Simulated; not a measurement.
Input of the run:

```
crystal:
  lattice:
    - [4.0514873465, 0.0, 0.000128687]
    - [0.0, 3.289002598, 0.0]
    - [-2.0354072214, 0.0, 6.9627734097]
  atoms:
    - { symbol: Sc, position: [0.5109995208, 0.5, 0.2444758981] }
    - { symbol: Sc, position: [0.9910782885, 0.0, 0.752503789] }
    - { symbol: B, position: [0.6067317563, 0.0, 0.978596136] }
    - { symbol: P, position: [0.3893398267, 0.5, 0.6173581005] }
    - { symbol: P, position: [0.1195921106, 0.0, 0.3951257437] }
    - { symbol: P, position: [0.8822584969, 0.5, 0.0119403328] }
basis:
  ecutwfc: 420
kpoints:
  mp_grid: { grid: [10, 12, 6] }
  band_path:
    path:
      - [0.0, 0.0, 0.0]
      - [0.0, -0.5, 0.0]
      - [0.0, -0.5, -0.5]
      - [0.0, 0.0, -0.5]
      - [0.0, 0.0, 0.0]
      - [-0.5, 0.0, 0.0]
      - [-0.5, -0.5, 0.0]
      - [0.0, -0.5, 0.0]
      - [-0.5, -0.5, 0.5]
      - [-0.5, 0.0, 0.5]
      - [0.0, 0.0, 0.0]
    npoints: 14
hamiltonian:
  xc: pbe
scf:
  occupations: { method: gaussian, width: 0.1 }
  n_extra_bands: 15
output:
  forces: true
  stress: true
  eigenvalues: true
  populations: true
  dos: { projected: true, de: 0.02, nscf_kmesh: { grid: [12, 15, 8] } }
  bader: true
  write_density: true
  write_potential: true
  elf: true
  volumetric_format: npy
```

Command:
```bash
dft run input.yaml --threads 1 --pin off --max-ram 2560MiB --backend cpu --events-out ev --progress --plain --runs-dir out
```

What will the band structure look like? The path is Γ–Z–D–B–Γ–A–E–Z–C2–Y2–Γ.

A metal: 2 bands cross the Fermi level along this path. The last band that the electron count would fill rises to 0.52 eV above the Fermi level at A, leaving holes there, and the next band dips to 0.50 eV below it at Γ, holding electrons: an overlap of 1.01 eV. At E the nearest levels lie 1.84 eV below and 0.87 eV above the Fermi level.

The structure is an invented one, so it need not be a known or stable phase.

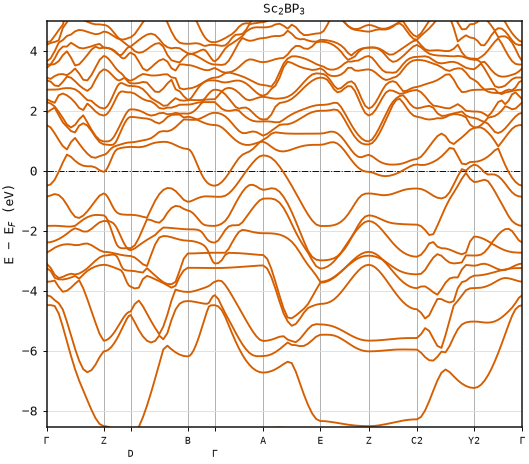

Band structure. Energies are counted from the Fermi level. The path runs straight from each named point to the next.

The PBE single point behind this (6 atoms in its input) took 2.1 min on one thread of Intel Xeon 6975P-C (Granite Rapids), with a peak memory of 1.1 GiB. The host was shared with other jobs. The program was a development build.
